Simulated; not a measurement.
# CHP (singlet): wave-function methods side by side at scale of all distances = 1.000, 6-31G, part 2 of 2

Gaussian basis; 6-31G, core rule «outside noble gas», up to 6 orbitals frozen.

### Step 13. CASSCF and MRCISD+Q, 10 electrons in 9 orbitals

The input, in.yaml:

```yaml
crystal:
  periodic: [false, false, false]
  atoms:
    - {symbol: C, position_ang: [0.000000, 0.000000, 1.537200]}
    - {symbol: P, position_ang: [0.000000, 0.000000, -0.058500]}
    - {symbol: H, position_ang: [0.000000, 0.000000, -1.478700]}
basis:
  gaussian: {orbitals: 6-31G}
correlation: {method: fic_mrcisd_q, electrons: outside_noble_gas, active_space: {window: {electrons: 10, orbitals: 9}, shells: [{species: C, l: s, shell: 2}, {species: C, l: p, shell: 2}, {species: H, l: s, shell: 1}, {species: P, l: s, shell: 3}, {species: P, l: p, shell: 3}]}}
```

Launch:

```
> dft run in.yaml --threads 1 --pin off --events-out ev --progress --plain --max-ram 2393MiB
```

The program printed, shortened:

```text
Functional definition: HF
  name "HF"
  cite "Fock, Z. Phys. 61, 126 (1930) doi:10.1007/BF01340294"
  parent pbe
[...]
500 factors; integrals over basis functions are off by at most 5.2e-8 eV
[...]
mean field -10310.64230575 eV, -378.9091159319 hartree, gradient 4.0e-6 eV, S^2 0.000000; 0 other end points of the search recorded, 0 dependent functions left out; unrestricted orbitals would lower it
reference -10310.64230575 eV, -378.9091159319 hartree; 11, 11 occupied and 13, 13 virtual orbitals, 500 factors
state -10314.78229121 eV, -379.0612575915 hartree
contracted CI cycle   1: correlation 0.00000000 eV, 0.0000000000 hartree, residual 8.05e0 eV
contracted CI cycle   2: correlation -1.17646630 eV, -0.0432343390 hartree, residual 1.69e0 eV
contracted CI cycle   3: correlation -1.22449651 eV, -0.0449994167 hartree, residual 4.01e-1 eV
contracted CI cycle   4: correlation -1.22720567 eV, -0.0450989765 hartree, residual 1.13e-1 eV
contracted CI cycle   5: correlation -1.22740019 eV, -0.0451061250 hartree, residual 2.92e-2 eV
contracted CI cycle   6: correlation -1.22741411 eV, -0.0451066368 hartree, residual 8.11e-3 eV
contracted CI cycle   7: correlation -1.22741519 eV, -0.0451066762 hartree, residual 1.98e-3 eV
contracted CI cycle   8: correlation -1.22741526 eV, -0.0451066787 hartree, residual 4.86e-4 eV
state -10314.78229121 eV, -379.0612575915 hartree; corrected -10316.04175462 eV, -379.1075420179 hartree
Total energy: -10316.04175462 eV, -379.1075420179 hartree
Checks for a lower state left out: starts, orbital_swaps
```

It took 4.2 s on 1 thread of Arm Neoverse V2, shared host; peak memory 0.32 GiB.

From the report: 4,076 determinants; active occupations 1.99, 1.97, 1.92, 1.91, 1.91, 0.11, 0.11, 0.08, 0.02.

### Step 14. CASSCF and NEVPT2, 10 electrons in 9 orbitals

The input, in.yaml:

```yaml
crystal:
  periodic: [false, false, false]
  atoms:
    - {symbol: C, position_ang: [0.000000, 0.000000, 1.537200]}
    - {symbol: P, position_ang: [0.000000, 0.000000, -0.058500]}
    - {symbol: H, position_ang: [0.000000, 0.000000, -1.478700]}
basis:
  gaussian: {orbitals: 6-31G}
correlation: {method: sc_nevpt2, electrons: outside_noble_gas, active_space: {window: {electrons: 10, orbitals: 9}, shells: [{species: C, l: s, shell: 2}, {species: C, l: p, shell: 2}, {species: H, l: s, shell: 1}, {species: P, l: s, shell: 3}, {species: P, l: p, shell: 3}]}}
```

The command is unchanged.

The program printed:

```text
Functional definition: HF
  name "HF"
  cite "Fock, Z. Phys. 61, 126 (1930) doi:10.1007/BF01340294"
  parent pbe
  exchange = exact_x
  correlation = 0
500 factors; integrals over basis functions are off by at most 5.2e-8 eV
mean field evaluation 1: about -10309.9754 eV, gradient 1.2e1 eV
mean field evaluation 2: about -10309.9791 eV, gradient 1.2e1 eV
mean field evaluation 4: about -10310.5963 eV, gradient 2.0e0 eV
mean field evaluation 8: about -10310.6423 eV, gradient 6.8e-4 eV
mean field -10310.64230575 eV, -378.9091159319 hartree, gradient 4.0e-6 eV, S^2 0.000000; 0 other end points of the search recorded, 0 dependent functions left out; unrestricted orbitals would lower it
reference -10310.64230575 eV, -378.9091159319 hartree; 11, 11 occupied and 13, 13 virtual orbitals, 500 factors
state -10314.78229121 eV, -379.0612575915 hartree
state -10314.78229121 eV, -379.0612575915 hartree; corrected -10315.72068870 eV, -379.0957430631 hartree
Total energy: -10315.72068870 eV, -379.0957430631 hartree
Checks for a lower state left out: starts, orbital_swaps
```

It took 2.8 s on 1 thread of Arm Neoverse V2, shared host.

From the report: 4,076 determinants; active occupations 1.99, 1.97, 1.92, 1.91, 1.91, 0.11, 0.11, 0.08, 0.02.

### Step 15. Full CI

The input, in.yaml:

```yaml
crystal:
  periodic: [false, false, false]
  atoms:
    - {symbol: C, position_ang: [0.000000, 0.000000, 1.537200]}
    - {symbol: P, position_ang: [0.000000, 0.000000, -0.058500]}
    - {symbol: H, position_ang: [0.000000, 0.000000, -1.478700]}
basis:
  gaussian: {orbitals: 6-31G}
correlation: {method: fci, electrons: outside_noble_gas}
```

The command is unchanged.

The program printed:

```text
Functional definition: HF
  name "HF"
  cite "Fock, Z. Phys. 61, 126 (1930) doi:10.1007/BF01340294"
  parent pbe
  exchange = exact_x
  correlation = 0
500 factors; integrals over basis functions are off by at most 5.2e-8 eV
mean field evaluation 1: about -10309.9754 eV, gradient 1.2e1 eV
mean field evaluation 2: about -10309.9791 eV, gradient 1.2e1 eV
mean field evaluation 4: about -10310.5963 eV, gradient 2.0e0 eV
mean field evaluation 8: about -10310.6423 eV, gradient 6.8e-4 eV
mean field -10310.64230575 eV, -378.9091159319 hartree, gradient 4.0e-6 eV, S^2 0.000000; 0 other end points of the search recorded, 0 dependent functions left out; unrestricted orbitals would lower it
mean field evaluation 16: about -10310.7395 eV, gradient 7.1e-1 eV
6 core orbitals not correlated: weight in the atoms' cores, before any rotation towards them, 1.000 or more for the frozen orbitals, at most 0.000 for the correlated occupied ones
reference -10310.64230575 eV, -378.9091159319 hartree; 5, 5 occupied and 13, 13 virtual orbitals, 500 factors
state -10316.05105071 eV, -379.1078836429 hartree
Total energy: -10316.05105071 eV, -379.1078836429 hartree
```

It took 90 s on 1 thread of Arm Neoverse V2, shared host; peak memory 1.2 GiB.

From the report: 18,367,552 determinants, symmetry A1.

### Step 16. Natural occupations

Natural occupations of the FCI state about the gap (report; correlated orbitals 1 to 10): 1.979, 1.961, 1.905, 1.895, 1.895, 0.110, 0.110, 0.087, 0.017, 0.009. The count of effectively unpaired electrons, Σ n²(2 − n)², is 0.24; a single determinant of this spin has 0.

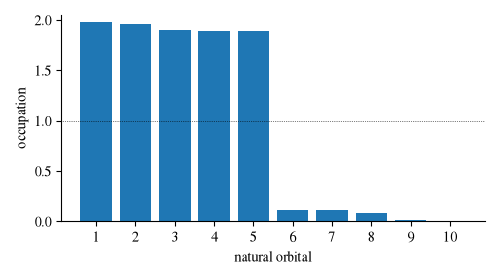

Natural occupations of the FCI state.

### Step 17. All levels against the top one

The yardstick is full CI for this spin, exact in this basis with these frozen cores. Rows without a time come out of other runs: HF, MP2 and CCSD of CCSD(T), CCSDT of CCSDT(Q), CASSCF and MRCISD of the multireference runs. The times of RCCSD(T) include forces.

Differences are taken before rounding.

```tsv
method	energy from the lowest RHF (kJ/mol)	from FCI (kJ/mol)	time
RHF	0.0	+521.9	
UHF	-10.3	+511.5	1.2 s
RMP2	-459.4	+62.4	
CISD	-443.5	+78.4	0.42 s
RCCSD	-487.0	+34.9	
RCCSD(T)	-517.2	+4.7	0.3 s
BCCD(T)	-517.0	+4.9	0.27 s
RCCSDT	-518.5	+3.4	
CISDTQ	-514.3	+7.6	2 s
RCCSDT(Q)	-521.6	+0.3	0.69 s
RCCSDTQ	-521.1	+0.8	6.5 s
CASSCF pair	-68.0	+453.9	
NEVPT2 pair	-447.0	+74.9	0.3 s
MRCISD pair	-456.5	+65.4	
MRCISD+Q pair	-506.2	+15.7	0.39 s
CASSCF valence	-399.5	+122.4	
NEVPT2 valence	-490.0	+31.9	2.8 s
MRCISD valence	-517.9	+4.0	
MRCISD+Q valence	-521.0	+0.9	4.2 s
FCI	-521.9	0	90 s
```

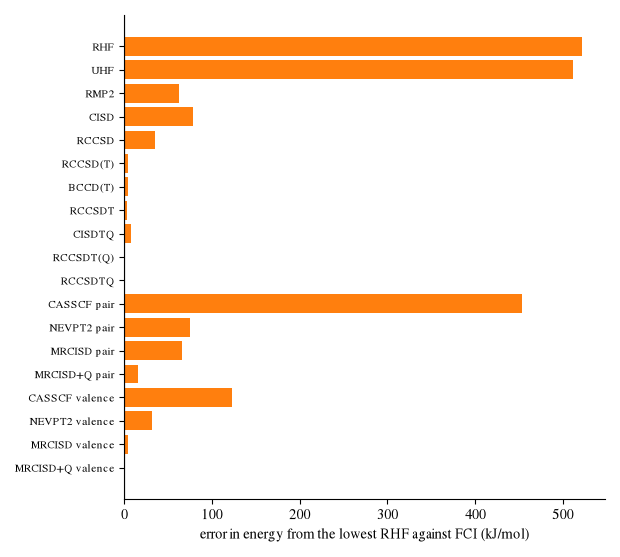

Deviations from FCI, method by method.

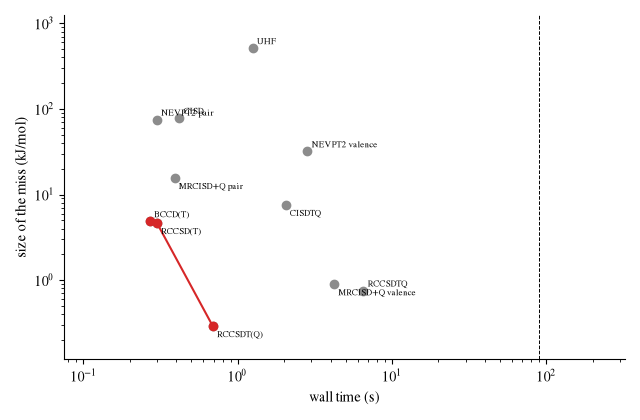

Miss against cost. Red marks the levels that no quicker level drawn beats (of those quicker than the yardstick), and the dashed line is the time of FCI. Times are from a shared host.

Not comparable, so not listed: CCSD(T) on UHF; CCSDT(Q) on UHF (they don't share determinant, frozen orbitals or solution with the rows shown, or repeat one).

### Step 18. What came out

This closing draws on all 2 parts.

| quantity | value |
| --- | --- |
| FCI from the RHF energy | -5.4089 eV |
| RMP2 from FCI | +62.4 kJ/mol |
| RCCSD from FCI | +34.9 kJ/mol |
| RCCSD(T) from FCI | +4.7 kJ/mol |
| RCCSDT(Q) from FCI | +0.3 kJ/mol |
| NEVPT2 pair from FCI | +74.9 kJ/mol |
| MRCISD+Q pair from FCI | +15.7 kJ/mol |
| NEVPT2 valence from FCI | +31.9 kJ/mol |
| levels within 1 kcal/mol (43 meV) | RCCSDT, RCCSDT(Q), RCCSDTQ, MRCISD valence, MRCISD+Q valence |
| T1 diagnostic | 0.043 |
| effectively unpaired electrons | 0.24 |

**Reading.** RCCSD(T) misses by +4.7 kJ/mol, 0.9 % of the correlation energy. The occupations show some static correlation. Of the multireference levels listed MRCISD+Q valence comes nearest in total energy (+0.9 kJ/mol), which doesn't show that its space is the better one. These misses are within one basis, not against nature.

For cost: RCCSDT(Q) gets within 0.3 kJ/mol in 0.69 s, where FCI took 90 s; the quickest level in the cost chart, BCCD(T), takes 0.27 s and misses by 4.9 kJ/mol.
